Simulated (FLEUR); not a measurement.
# NaCl: 5 runs along one coordinate

System: NaCl (Fm-3m, 2 atoms in the cell).
Method: Kohn-Sham DFT of a periodic cell, LDA, all-electron, no spin polarisation (FLEUR MaX-R8.1 (later development tree)).

The 5 runs differ only in the geometry, by an even scaling of the cell at fixed fractional positions. The structure derives from a Materials Project entry.

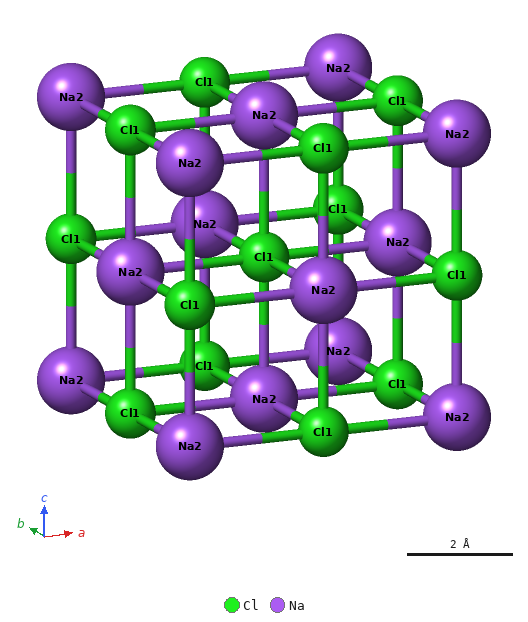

Figure 1. The structure of run 3 (ball-and-stick view of the cell 4 times as large as that of the calculation, set on its symmetry axes, seen slightly off an axis; atoms are numbered from 1 in the order of the input).

## Input of run 3
```
<?xml version="1.0" encoding="UTF-8" standalone="no"?>
<fleurInput fleurInputVersion="0.39">
   <comment>
      NaCl                                                                                                
   </comment>
   <calculationSetup>
      <cutoffs Kmax="4.14" Gmax="12.8" GmaxXC="12.8" numbands="0"/>
      <scfLoop itmax="60" minDistance="0.00001" maxIterBroyd="15" imix="Anderson" alpha="0.05" precondParam="0.0" spinf="2.0" sdNocoIR="T"/>
      <coreElectrons ctail="T" frcor="F" kcrel="0" coretail_lmax="0"/>
      <xcFunctional name="vwn" relativisticCorrections="F"/>
      <magnetism jspins="1"/>
      <soc l_soc="F" theta="0.0" phi="0.0" spav="F"/>
      <expertModes spex="0" secvar="F"/>
      <geometryOptimization l_f="F" forcealpha="1.0" forcemix="BFGS" epsdisp="0.00001" epsforce="0.00001"/>
      <ldaU l_linMix="F" mixParam="0.05" spinf="1.0"/>
   </calculationSetup>
   <cell>
      <bzIntegration valenceElectrons="16.0" mode="hist" fermiSmearingEnergy="0.00183747">
         <kPointListSelection listName="default-1"/>
         <!-- k-points included here -->
         <xi:include xmlns:xi="http://www.w3.org/2001/XInclude" href="kpts.xml"> </xi:include>
      </bzIntegration>
      <!-- symmetry operations included here -->
      <xi:include xmlns:xi="http://www.w3.org/2001/XInclude" href="sym.xml"> </xi:include>
      <bulkLattice scale="1.0000000000">
         <bravaisMatrix>
            <row-1>    0.0000000000000000     5.2800142562716275     5.2800142562716275</row-1>
            <row-2>    5.2800142562716275     0.0000000000000000     5.2800142562716275</row-2>
            <row-3>    5.2800142562716275     5.2800142562716275     0.0000000000000000</row-3>
         </bravaisMatrix>
      </bulkLattice>
   </cell>
   <atomSpecies>
      <species name="Chlorine (Cl)" element="Cl" atomicNumber="17">
         <mtSphere radius="2.37" gridPoints="811" logIncrement="0.015"/>
         <atomicCutoffs lmax="10" lnonsphr="8"/>
         <electronConfig flipSpins="F">
            <coreConfig>(1s1/2) (2s1/2) (2p1/2) (2p3/2)</coreConfig>
            <valenceConfig>(3s1/2) (3p1/2) (3p3/2)</valenceConfig>
            <stateOccupation state="(3p1/2)" spinUp="0.833333" spinDown="0.833333"/>
            <stateOccupation state="(3p3/2)" spinUp="1.666667" spinDown="1.666667"/>
         </electronConfig>
         <energyParameters s="3" p="3" d="3" f="4"/>
         <lo type="SCLO" l="0" n="3" eDeriv="2"/>
         <lo type="SCLO" l="1" n="3" eDeriv="2"/>
         <lo type="SCLO" l="2" n="3" eDeriv="2"/>
         <lo type="SCLO" l="3" n="4" eDeriv="2"/>
      </species>
      <species name="Sodium (Na)" element="Na" atomicNumber="11">
         <mtSphere radius="2.37" gridPoints="811" logIncrement="0.014"/>
         <atomicCutoffs lmax="10" lnonsphr="8"/>
         <electronConfig flipSpins="F">
            <coreConfig>(1s1/2)</coreConfig>
            <valenceConfig>(2s1/2) (2p1/2) (2p3/2) (3s1/2)</valenceConfig>
            <stateOccupation state="(3s1/2)" spinUp="0.500000" spinDown="0.500000"/>
         </electronConfig>
         <energyParameters s="3" p="2" d="3" f="4"/>
         <lo type="SCLO" l="0" n="2" eDeriv="0"/>
         <lo type="HELO" l="1" n="3" eDeriv="0"/>
         <lo type="HELO" l="1" n="3" eDeriv="1"/>
         <lo type="SCLO" l="2" n="3" eDeriv="2"/>
         <lo type="SCLO" l="3" n="4" eDeriv="2"/>
      </species>
   </atomSpecies>
   <atomGroups>
      <atomGroup species="Chlorine (Cl)">
         <relPos label="                   1">1.000/2.000 1.000/2.000 1.000/2.000</relPos>
         <force calculate="T" relaxXYZ="TTT"/>
      </atomGroup>
      <atomGroup species="Sodium (Na)">
         <relPos label="                   2">.0000000000 .0000000000 .0000000000</relPos>
         <force calculate="T" relaxXYZ="TTT"/>
      </atomGroup>
   </atomGroups>
   <output dos="F" band="F" slice="F">
      <checks vchk="F" cdinf="F"/>
      <bandDOS minEnergy="-.5*Htr" maxEnergy="0.5*Htr" sigma="0.015" storeEVData="T"/>
      <vacuumDOS vacdos="F" integ="F" star="F" nstars="0" locx1="0.0" locy1="0.0" locx2="0.0" locy2="0.0" nstm="0" tworkf="0.0"/>
      <unfoldingBand unfoldBand="F" supercellX="1" supercellY="1" supercellZ="1"/>
      <plotting iplot="0" polar="F">
         <plot TwoD="T" vec1="  1.0  0.0  0.0" vec2="  0.0  1.0  0.0" vec3="  0.0  0.0  1.0" zero="  0.0  0.0  0.0" file="plot"/>
      </plotting>
      <chargeDensitySlicing numkpt="0" minEigenval="0.0" maxEigenval="0.0" nnne="0" pallst="F"/>
      <specialOutput eonly="F"/>
      <moessbauerParams electricFieldGradient="T" isomerShift="T" coreHyperfine="T" valenceHyperfine="T"/>
      <magneticCircularDichroism mcd="F" energyLo="-10.0" energyUp="0.0"/>
   </output>
  <!-- We include the file relax.xml here to enable relaxations (see documentation) -->
  <xi:include xmlns:xi="http://www.w3.org/2001/XInclude" href="relax.xml"> <xi:fallback/> </xi:include>
</fleurInput>
```

Command:
```bash
inpgen -f crystal.txt -profile fastHighL; fleur_MPI
```

Run 2 has the same physical settings and fractional positions; its lattice vectors (Å) are:
```
   0.000000    2.756301    2.756301
   2.756301    0.000000    2.756301
   2.756301    2.756301    0.000000
```

## Results, with one run withheld

```csv
run,volume per atom (Å³),"free energy per atom, from the lowest run given (meV)",gap on the mesh (eV)
1,20.504,0.00,5.06
2,20.940,?,?
3,21.813,8.72,4.80
4,22.685,21.10,4.65
5,23.121,28.81,4.59
```

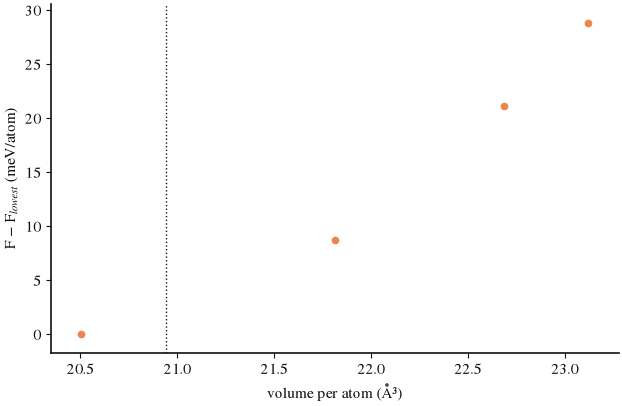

Figure 2. Free energy per atom of the runs given; the dotted line marks run 2.

What should run 2 give?

A quadratic polynomial in V^(−2/3) (the Birch–Murnaghan form), fitted to the 4 runs given, misses them by at most 0.02 meV per atom. With x = V^(−2/3) − 0.12740 Å⁻², it reads F = 10.879 − 3268.9 x + 2.4336e+05 x² (meV per atom). At run 2 it gives 1.41 meV per atom, and the run itself gives 1.37. The fit has no minimum inside this range. The gap on the mesh goes, without turning, from 5.06 eV in run 1 to 4.59 eV in run 5; run 2 has 4.97 eV. These are gaps of this functional on this mesh, which can miss the band edges; they aren't the measured gap.

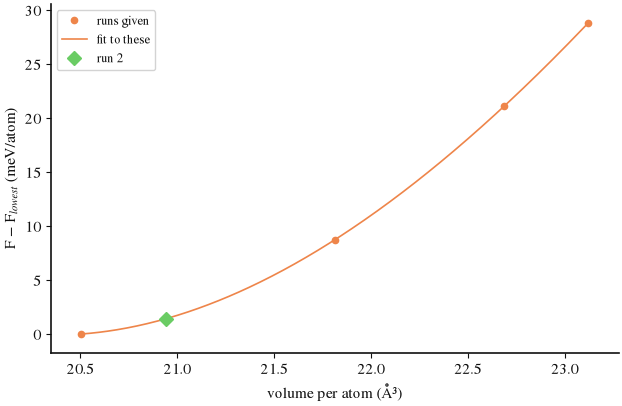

Figure 3. The fit and the withheld run.

## Output (run 2)
```
Welcome to FLEUR        (www.flapw.de)
      MaX-Release 8.1          (www.max-centre.eu)

 ========== k-point set info ==========
 Selected k-point list: default-1
 k-point list type: mesh
 8 x 8 x 8
 Number of k points: 29

 ------------Calculation Setup---------------------------
 Number of MPI-tasks      :            1
 Number of PE/node        :            1
 Number of OMP-threads    :            1
 Most efficient MPI parallelization for:
           1          29
 Additional eigenvalue parallelization possible
 Number of basis functions:          416
 Approximate size of matrices (H+S) per k-point:         0.003 GB
 --------------------------------------------------------

 Iteration:     1   Distance:       4.39554372 me/bohr^3

 Iteration:     2   Distance:       3.92193387 me/bohr^3

 Iteration:     3   Distance:       1.65119267 me/bohr^3

 Iteration:     4   Distance:       0.57313257 me/bohr^3

 Iteration:     5   Distance:       0.32299899 me/bohr^3

 Iteration:     6   Distance:       0.10048455 me/bohr^3

 Iteration:     7   Distance:       0.04508177 me/bohr^3

 Iteration:     8   Distance:       0.01443094 me/bohr^3

 Iteration:     9   Distance:       0.00377967 me/bohr^3

 Iteration:    10   Distance:       0.00127159 me/bohr^3

 Iteration:    11   Distance:       0.00004076 me/bohr^3

 Iteration:    12   Distance:       0.00003500 me/bohr^3

 Iteration:    13   Distance:       0.00000112 me/bohr^3

 ********************************************************************
 Run finished successfully
 Stop message:
   all done
 ********************************************************************
```

Timing: 5 timed runs behind this (LDA equation of state; inputs of 2 atoms) took 13 to 15 s of wall time each (median 13 s), on one thread of AMD EPYC 9R45 (Zen 5). The hosts were shared with other jobs.
